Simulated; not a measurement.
**Magnetic state of EuO from several starts**

Wanted: the moments of EuO and the energy of each order that was tried.

Method: PBEsol with U = 6 eV on Eu f; plane-wave spin-polarised DFT, collinear, default PAW files, self-consistent single point.

**1. The starting structure**

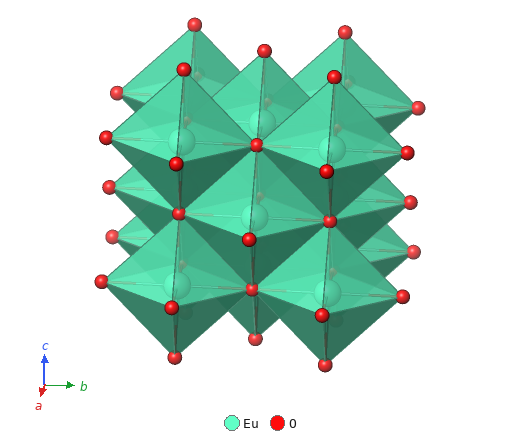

The starting structure, seen slightly off an axis (europium green, oxygen red). This picture shows the conventional cell, with its axes. Some periodic images of atoms are drawn too.

**2. Run 1 (ferro +)**

The first start has every moment pointing the same way.

input.yaml reads:

```yaml
crystal:
  lattice:
    - [0.0, 2.57195, 2.57195]
    - [2.57195, 0.0, 2.57195]
    - [2.57195, 2.57195, 0.0]
  atoms:
    - { symbol: Eu, position: [0.0, 0.0, 0.0], spin: 7.0 }
    - { symbol: O, position: [0.5, 0.5, 0.5] }
magnetization:
  spin_polarized: true
kpoints:
  mp_grid: { grid: [10, 10, 10] }
hamiltonian:
  xc: pbesol
  hubbard:
    sites: [{ species: Eu, l: f, u_eff: 6.0 }]
    projectors: ortho-atomic
scf:
  occupations: { method: fermi_dirac, width: 0.05 }
  lower_state_search: "off"
checkpoint:
  write: ground.run
  compress: false
  write_wavefunctions: false
  write_every: 100000
```

Run with:

```
$ dft run input.yaml --threads 4 --pin off --max-ram 8192MiB --backend cpu --events-out ev --progress --plain --runs-dir out
```

Numbers of over 12 decimals in the logs are rounded to 6 here.

The log of the run:

```text
Engine: dft, aarch64-unknown-linux-gnu
Pseudopotentials: kind: paw
Pseudopotential: Eu, paw, valence charge 17, recommended cutoff 420 eV (normal), Eu.paw
Pseudopotential: O, paw, valence charge 6, recommended cutoff 420 eV (normal), O.paw
Functional definition: PBEsol
  exchange = pbesol_x
  correlation = pbesol_c
Crystal: 2 atoms, lattice volume = 34.027 Å³
Basis set: ecut = 420 eV, 645 PW (Γ)
Bands: 19, of which v1, the nominal top of the filled ones, is band 12 counted from 1 (11 counted from 0)
Symmetry: 48 space group operations
Space group: Fm-3m (ITA 225), of the structure as read, at distance tolerance 3.2e-5 Å
Magnetic group: BNS 225.116 (UNI 1618), of the structure as read, at distance tolerance 3.2e-5 Å
k-points: 47 of 1000
Non-local potential: Eu, projectors of the file, l = 0: 3, l = 1: 2, l = 2: 2, l = 3: 3
Non-local potential: O, projectors of the file, l = 0: 2, l = 1: 2, l = 2: 1
PAW form: soft (Blöchl's): semilocal exchange-correlation on the pseudo side does not see the compensation charge
PAW frozen core: Eu, regenerated for the run's functional, and the local potential with it (the file was generated under x = pbe(κ = 0.804, μ = 0.219515), c = pbe(β = 0.066725))
PAW frozen core: O, regenerated for the run's functional, and the local potential with it (the file was generated under x = pbe(κ = 0.804, μ = 0.219515), c = pbe(β = 0.066725))
PAW one-centre angular grid: Eu, 590 points (default); XC on 64 Gauss nodes
PAW one-centre angular grid: O, 110 points (default); XC on 64 Gauss nodes
Initial density: superposition of atomic densities (chi_scale 0.1, normalization cell)
Starting moments: Σ|m| = 7 μB on 1 of 2 sites
Initial wavefunctions: pseudopotential atomic-orbital guess
Functional: x = pbesol(κ = 0.804, μ = 0.123457), c = pbesol(β = 0.046)
SCF iter   1: F=—  HF=-9226.945804 eV  |F-HF|=—  |Δ(HF+E_count)|=         —  Δρ=3.51e-1 (↑3.51e-1 ↓2.73e-1)  dr2=6.36e0  dr2_m=2.94e1  M=7.000 μB ∫|m|=7.216 μB  β_m=1.00  ethr=3.10e-3  ⟨swp⟩=5.8  Hψ=7354  notcnv=0
preconditioner: auto → none  [insulator: Δε(μ)=1.664 eV  Ē_g=14.776 eV  σ=0.050 eV  W_gap=1.00  n_scr=14 (ndim 8)  ℏωp=29.2 eV  f_vac=0.000  D(μ)=0.00/eV (n_scr^D=0)  ε∞_Penn≈4.9]
SCF iter   2: F=—  HF=-9219.458475 eV  |F-HF|=—  |Δ(HF+E_count)|=    7.49e0  Δρ=4.98e-2 (↑4.98e-2 ↓3.07e-2)  dr2=3.80e-1  dr2_m=3.61e-1  M=7.000 μB ∫|m|=7.226 μB  β_m=1.00  ethr=3.10e-3  ⟨swp⟩=3.1  Hψ=5153  notcnv=0  defer=96
SCF iter   3: F=—  HF=-9222.015910 eV  |F-HF|=—  |Δ(HF+E_count)|=    2.56e0  Δρ=1.73e-2 (↑1.73e-2 ↓1.07e-2)  dr2=1.36e-1  dr2_m=1.41e-2  M=7.000 μB ∫|m|=7.209 μB  β_m=1.00  ethr=1.65e-3  ⟨swp⟩=3.6  Hψ=3938  notcnv=0  defer=100
SCF iter   4: F=—  HF=-9225.164161 eV  |F-HF|=—  |Δ(HF+E_count)|=    3.15e0  Δρ=7.36e-3 (↑7.19e-3 ↓7.36e-3)  dr2=1.38e-2  dr2_m=9.28e-3  M=7.000 μB ∫|m|=7.210 μB  β_m=0.30  ethr=5.91e-4  ⟨swp⟩=3.2  Hψ=4176  notcnv=0  defer=108
Mixer restart at iter 4: flushing history
spin-set hold released at iteration 4 (site moments contracting): the magnetisation degrees of freedom join the quasi-Newton model from the next iteration; the mixer history was flushed
SCF iter   5: F=—  HF=-9226.649144 eV  |F-HF|=—  |Δ(HF+E_count)|=    1.48e0  Δρ=8.25e-3 (↑4.77e-3 ↓8.25e-3)  dr2=1.46e-2  dr2_m=8.82e-3  M=7.000 μB ∫|m|=7.204 μB  β_m=0.65  ethr=6.00e-5  ⟨swp⟩=2.6  Hψ=3865  notcnv=0  defer=118
SCF iter   6: F=—  HF=-9228.001697 eV  |F-HF|=—  |Δ(HF+E_count)|=    1.35e0  Δρ=2.22e-2 (↑2.22e-2 ↓5.26e-3)  dr2=1.54e-1  dr2_m=3.50e-2  M=7.000 μB ∫|m|=7.203 μB  β_m=0.48  ethr=6.00e-5  ⟨swp⟩=4.9  Hψ=5884  notcnv=0  defer=149
SCF iter   7: F=—  HF=-9227.950808 eV  |F-HF|=—  |Δ(HF+E_count)|=   5.09e-2  Δρ=3.44e-3 (↑3.44e-3 ↓2.44e-3)  dr2=4.68e-4  dr2_m=2.62e-3  M=7.000 μB ∫|m|=7.201 μB  β_m=0.64  ethr=6.00e-5  ⟨swp⟩=3.8  Hψ=4432  notcnv=0  defer=150
SCF iter   8: F=—  HF=-9227.953617 eV  |F-HF|=—  |Δ(HF+E_count)|=   2.81e-3  Δρ=1.50e-3 (↑1.50e-3 ↓1.05e-3)  dr2=5.72e-4  dr2_m=3.87e-4  M=7.000 μB ∫|m|=7.202 μB  β_m=0.67  ethr=2.03e-6  ⟨swp⟩=2.5  Hψ=3216  notcnv=0  defer=136
SCF iter   9: F=—  HF=-9227.953903 eV  |F-HF|=—  |Δ(HF+E_count)|=   2.86e-4  Δρ=1.10e-3 (↑1.10e-3 ↓1.03e-3)  dr2=1.44e-3  dr2_m=1.33e-5  M=7.000 μB ∫|m|=7.205 μB  β_m=0.47  ethr=2.03e-6  ⟨swp⟩=2.8  Hψ=3136  notcnv=0  defer=136
SCF iter  10: F=—  HF=-9227.953621 eV  |F-HF|=—  |Δ(HF+E_count)|=   2.81e-4  Δρ=2.93e-4 (↑2.93e-4 ↓2.75e-4)  dr2=8.91e-5  dr2_m=3.63e-6  M=7.000 μB ∫|m|=7.204 μB  β_m=0.69  ethr=2.03e-6  ⟨swp⟩=2.2  Hψ=2619  notcnv=0  defer=136
SCF iter  11: F=—  HF=-9227.953607 eV  |F-HF|=—  |Δ(HF+E_count)|=   1.39e-5  Δρ=5.33e-5 (↑5.33e-5 ↓3.01e-5)  dr2=1.51e-6  dr2_m=1.88e-7  M=7.000 μB ∫|m|=7.204 μB  β_m=0.85  ethr=3.87e-7  ⟨swp⟩=2.2  Hψ=2240  notcnv=0  defer=136
SCF iter  12: F=-9227.953607 eV  HF=-9227.953607 eV  |F-HF|=5.76e-9  |Δ(HF+E_count)|=   6.31e-8  Δρ=1.00e-5 (↑1.00e-5 ↓3.32e-6)  dr2=1.53e-8  dr2_m=1.30e-8  M=7.000 μB ∫|m|=7.204 μB  ethr=4.35e-10  ⟨swp⟩=6.8  Hψ=9068  notcnv=0
SCF 1 converged in 12 iterations: F = -9227.953607 eV  dr2 = 1.53e-8
  greatest PAW one-centre occupation: 1.000 electrons in one spin orbital (limit 2), on the Eu atom at site 0 (counted from 0), in its partial waves of l = 0
SCF converged after 12 iterations
Magnetization: 7.0000 μB (15.0000 up, 8.0000 down)
Absolute magnetization: 7.2041 μB (∫|ρ↑−ρ↓|, with the PAW one-centre terms)
Spin contamination: 0.0142 ħ² per cell (⟨S²⟩ above its minimum at these occupations)
Per-site moments (μB) at R_I (Å): [(6.755139, 1.060929), (-0.088581, 1.060929)]
Free energy (F): -9227.953607 eV
Harris-Foulkes:  -9227.953607 eV  (|F-HF|=5.76e-9)
Internal energy: -9227.953133 eV  (E = F + TS)
E sigma→0 (E₀):  -9227.953370 eV
Entropy (-TS):   -0.000474 eV (-0.237 meV/atom)
Fermi energy:    12.705408 eV
--- Per-component energies (eV) ---
  E_band       = 51.465436
  E_kinetic    = 526.225258
  E_local      = -1968.664257  (includes V_loc(G=0)·N_el)
  E_nonlocal   = 530.388670
  E_hartree    = 772.018185
  E_xc         = -249.460574
  E_vxc        = -296.809792  (∫ρ·V_xc dr)
  E_hubbard    = 0.275288  (on-site DFT+U / exact-exchange correction)
  E_vhub       = -20.284743  (the Hubbard potential's part of the band-sum identity)
  E_paw        = -6442.565305  (= ΣΔE_a)
  E_vpaw       = -263.431933  (= ΣTr[D̂ρ^β])
  E_aug_tail   = 0.002400  (compensation charges beyond the density's cutoff)
  E_ewald      = -2396.794917
  E_core_change = 0.622119  (= ΣΔE_core)
  E_smearing   = -0.000474  (= −TS)
  E_closure    = 0.000000  (closes the sum)
  Σ components = -9227.953607   (vs F -9227.953607, Δ=0.00e0)
Occupation matrices written to <dir>
```

Elapsed: 2.4 s, on 4 threads of Arm Neoverse N1, shared host; peak memory 0.33 GiB.

Site moment by atom:

| atom | site moment (μB) |
| --- | --- |
| Eu1 | 6.76 |
| O2 | -0.09 |

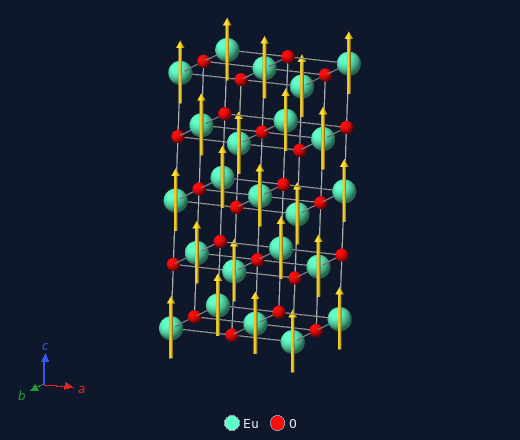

Site moment as arrows, the longest 6.76 μB. Up and down stand for the sign. Arrows give size and sign along the axis of quantisation, drawn up and down the page. 1×1×2 conventional cells are drawn. Some periodic images of atoms are drawn too.

The run ends ferromagnetic, with moments up to 6.76 μB.

**3. Order 2, typed as antiferro q=(0,1/2,1/2) +−**

Wavevectors q are in fractions of the reciprocal vectors of the first cell as typed.

Now an order with opposed moments, at the same cutoff and smearing.

The cell is doubled to 4 atoms to hold this order.

input.yaml, the sections that differ from step 2:

```yaml
crystal:
  lattice:
    - [0.0, 2.57195, 2.57195]
    - [5.1439, 0.0, 5.1439]
    - [5.1439, 2.57195, 2.57195]
  atoms:
    - { symbol: Eu, position: [0.0, 0.0, 0.0], spin: 7.0 }
    - { symbol: Eu, position: [0.0, 0.5, 0.0], spin: -7.0 }
    - { symbol: O, position: [0.5, 0.0, 0.5] }
    - { symbol: O, position: [0.5, 0.5, 0.5] }
kpoints:
  mp_grid: { grid: [10, 5, 10] }
output:
  write_density: true
  write_potential: true
  elf: true
  volumetric_format: npy
# magnetization, hamiltonian, scf, checkpoint: as in step 2
```

The log of the run:

```text
[...]
Crystal: 4 atoms, lattice volume = 68.053 Å³
Basis set: ecut = 420 eV, 1297 PW (Γ)
Bands: 36, of which v1, the nominal top of the filled ones, is band 23 counted from 1 (22 counted from 0)
Symmetry: 16 space group operations
[...]
k-points: 63 of 500
[...]
Starting moments: Σ|m| = 14 μB on 2 of 4 sites
Starting magnetic order: antiferromagnet; a translation exchanges its spin sublattices: spin-degenerate at every k-point
[...]
SCF iter   1: F=—  HF=-18454.240933 eV  |F-HF|=—  |Δ(HF+E_count)|=         —  Δρ=3.15e-1 (↑3.15e-1 ↓3.15e-1)  dr2=1.28e1  dr2_m=5.91e1  M=0.000 μB ∫|m|=14.142 μB  β_m=1.00  ethr=3.10e-3  ⟨swp⟩=5.0  Hψ=8065  notcnv=0  defer=21
[...]
spin=Collinear: Resta preconditioning applied to the charge; magnetization (m = ρ↑ − ρ↓) channel mixes plain (no charge-response kernel on spin).
SCF iter   2: F=—  HF=-18438.730314 eV  |F-HF|=—  |Δ(HF+E_count)|=    1.55e1  Δρ=4.91e-2 (↑4.91e-2 ↓4.91e-2)  dr2=2.52e0  dr2_m=9.80e-1  M=0.000 μB ∫|m|=14.088 μB  β_m=1.00  ethr=3.10e-3  ⟨swp⟩=3.0  Hψ=6310  notcnv=0  defer=471
[...]
SCF iter  15: F=-18455.859236 eV  HF=-18455.859236 eV  |F-HF|=7.81e-9  |Δ(HF+E_count)|=   4.49e-6  Δρ=5.19e-6 (↑5.19e-6 ↓5.19e-6)  dr2=4.55e-9  dr2_m=1.42e-8  M=0.000 μB ∫|m|=14.027 μB  ethr=2.17e-10  ⟨swp⟩=14.4  Hψ=14744  notcnv=0
SCF 1 converged in 15 iterations: F = -18455.859236 eV  dr2 = 4.55e-9
[...]
SCF converged after 15 iterations
Magnetization: 0.0000 μB (23.0000 up, 23.0000 down)
Absolute magnetization: 14.0284 μB (∫|ρ↑−ρ↓|, with the PAW one-centre terms)
[...]
Per-site moments (μB) at R_I (Å): [(6.741182, 1.060929), (-6.741182, 1.060929), (0.030058, 1.060929), (-0.030058, 1.060929)]
Free energy (F): -18455.859236 eV
[...]
Internal energy: -18455.859193 eV  (E = F + TS)
E sigma→0 (E₀):  -18455.859215 eV
Entropy (-TS):   -0.000043 eV (-0.011 meV/atom)
Fermi energy:    12.830084 eV
[...]
--- Band table (eV; the first three rows and the last of 126) ---
  k-point 0 ↑: bands = [... 19 lower, 11.9630, 12.2714, 12.5010, 12.5010, 13.0823, 13.9755, 16.1374, 16.1374, ... 9 higher]
  k-point 1 ↑: bands = [... 19 lower, 11.9452, 12.1873, 12.3101, 12.4106, 13.5081, 14.4948, 16.0914, 16.3485, ... 9 higher]
  k-point 2 ↑: bands = [... 19 lower, 11.9068, 12.0376, 12.0890, 12.2194, 14.4452, 15.6628, 16.0668, 16.9295, ... 9 higher]
  k-point 62 ↓: bands = [... 19 lower, 11.8590, 11.9031, 11.9348, 12.0105, 15.1442, 15.1442, 17.1724, 17.1724, ... 9 higher]
Occupation matrices written to <dir>
```

Elapsed: 8.4 s, on 4 threads; peak memory 0.58 GiB.

Site moment by atom:

| atom | site moment (μB) |
| --- | --- |
| Eu1 | 6.74 |
| Eu2 | -6.74 |
| O3 | 0.03 |
| O4 | -0.03 |

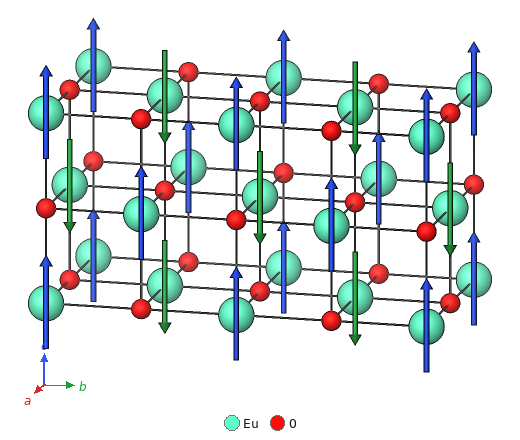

Site moment as arrows, the longest 6.74 μB. Up and down stand for the sign. Arrows give size and sign along the axis of quantisation, drawn up and down the page. The two directions have two colours. 1×2×1 conventional cells are drawn. Some periodic images of atoms are drawn too.

The run ends antiferromagnetic, with moments up to 6.74 μB, 12.0 meV an atom above the first run in free energy.

**4. Run 3 (antiferro q=(0,0,1/2) +−)**

A self-consistent run from these starting moments shows which magnetic state they lead to.

This order needs a doubled cell of 4 atoms.

This run holds the same structure in another cell (b 7.275 → 3.637 Å, c 6.300 → 7.275 Å, α 30.0 → 60.0°, β 54.7 → 60.0°).

input.yaml, the sections that differ from step 3:

```yaml
crystal:
  lattice:
    - [0.0, 2.57195, 2.57195]
    - [2.57195, 0.0, 2.57195]
    - [5.1439, 5.1439, 0.0]
  atoms:
    - { symbol: Eu, position: [0.0, 0.0, 0.0], spin: 7.0 }
    - { symbol: Eu, position: [0.0, 0.0, 0.5], spin: -7.0 }
    - { symbol: O, position: [0.5, 0.5, 0.25] }
    - { symbol: O, position: [0.5, 0.5, 0.75] }
kpoints:
  mp_grid: { grid: [10, 10, 5] }
# magnetization, hamiltonian, scf, checkpoint: as in step 3
# output: removed
```

The log of the run:

```text
[...]
Crystal: 4 atoms, lattice volume = 68.053 Å³
Basis set: ecut = 420 eV, 1297 PW (Γ)
Bands: 36, of which v1, the nominal top of the filled ones, is band 23 counted from 1 (22 counted from 0)
Symmetry: 12 space group operations
[...]
k-points: 58 of 500
[...]
Starting moments: Σ|m| = 14 μB on 2 of 4 sites
[...]
Per-site moments (μB) at R_I (Å): [(6.746216, 1.060929), (-6.746216, 1.060929), (3.9485482426739594e-16, 1.060929), (-4.2540241164372785e-16, 1.060929)]
Free energy (F): -18455.861499 eV
[...]
Internal energy: -18455.861482 eV  (E = F + TS)
E sigma→0 (E₀):  -18455.861490 eV
Entropy (-TS):   -0.000016 eV (-0.004 meV/atom)
Fermi energy:    12.775251 eV
[...]
Occupation matrices written to <dir>
[key lines of the parts left out:]
SCF converged after 15 iterations
Magnetization: 0.0000 μB (23.0000 up, 23.0000 down)
```

Elapsed: 6.3 s, on 4 threads; peak memory 0.54 GiB.

Site moment by atom:

| atom | site moment (μB) |
| --- | --- |
| Eu1 | 6.75 |
| Eu2 | -6.75 |
| O3 | 0.00 |
| O4 | 0.00 |

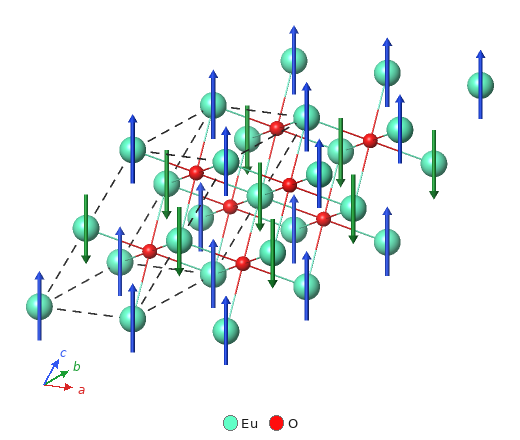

Site moment as arrows, the longest 6.75 μB. Up and down stand for the sign. Arrows give size and sign along the axis of quantisation, drawn up and down the page. The two directions have two colours. Bonds to atoms that aren't drawn are left out. 2×2×1 cells are drawn. Some periodic images of atoms are drawn too.

The run ends antiferromagnetic, with moments up to 6.75 μB, 11.4 meV an atom above the first run in free energy.

**5. The states side by side**

Lowest of the starts tried; no proof of the ground state. Ranking, by row:

| typed order | final state | order kept | energy over the lowest (meV an atom) | energy (meV a magnetic atom) | largest moment (μB) | net moment (μB a cell) | atoms |
| --- | --- | --- | --- | --- | --- | --- | --- |
| ferro + | ferromagnetic | yes | 0 | 0 | 6.755 | 7 | 2 |
| antiferro q=(0,0,1/2) +- | antiferromagnetic | yes | 11.43 | 22.86 | 6.746 | 0 | 4 |
| antiferro q=(0,1/2,1/2) +- | antiferromagnetic | yes | 11.99 | 23.99 | 6.741 | 0 | 4 |

**6. Do the couplings give these energies?**

Couplings from a run on the lowest state (constrained moments), the nearest shells, then any above a tenth of the largest J:

| pair | distance (Å) | mean J (meV) | range within the shell (meV) |
| --- | --- | --- | --- |
| Eu–Eu | 3.64 | 1.49 | 0 |
| Eu–Eu | 5.14 | 0.410 | 0 |
| Eu–Eu | 6.30 | 0.0154 | 0 |
| Eu–Eu | 7.27 | 0.0152 | 0 |
| Eu–Eu | 8.13 | 0.0156 | 0 |
| Eu–Eu | 8.91 | 7.0e-5 | 0 |
| Eu–Eu | 9.62 | 0.0012 | 0 |
| Eu–Eu | 10.29 | 0.00565 | 0 |

With E = −Σ J e·e over ordered pairs, summed pair by pair out to 10.91 Å, the orders cost (meV a magnetic atom):

| typed order | self-consistent | from the couplings |
| --- | --- | --- |
| ferro + | 0.0 | 0.0 |
| antiferro q=(0,0,1/2) +- | 22.9 | 23.7 |
| antiferro q=(0,1/2,1/2) +- | 24.0 | 25.0 |

**7. Results**

| Property | Result |
| --- | --- |
| lowest state found | ferromagnetic (typed ferro +) |
| largest site moment in that state | 6.76 μB |
| net moment a cell in that state | 7 μB |
| next state | antiferromagnetic, 22.9 meV a magnetic atom higher |

In words: Of the runs that finished, the ferromagnetic state from the start «ferro +» lies lowest, with moments up to 6.76 μB, 23 meV a magnetic atom below the next, an antiferromagnetic state. The moments on Eu change by no more than 1 % between the orders, so they keep their size. The couplings rank the orders as the self-consistent runs do; the largest miss is 1.02 meV, on an order at 24.0 meV.

Caveats: Only 3 distinct end states were reached, which is no proof of the ground state: further patterns and wavevectors are not in the ranking. The cell is a database entry; whether it is the phase that this substance takes at low temperature was not checked, so the results belong to this structure alone. The program's own search for lower states was off in the run that this rests on. The 4f shell is half filled, so it carries no orbital moment to first order.

[Logs and program files are shortened in this print: banners, set-up blocks, solver, clock and traceback lines can be left out without a mark of their own.]

[Logs are printed without paths, hosts, clocks, repeated set-up lines and the standing remarks that a program may print on its own settings, such as how far it seeks lower states.]

[Hosts, paths, dates, database ids (printed as entryN), source tags and the programs' standing remarks are cut or masked in the printed files.]

[Where a cell is said to come from a database of computed structures, the database is the Materials Project.]
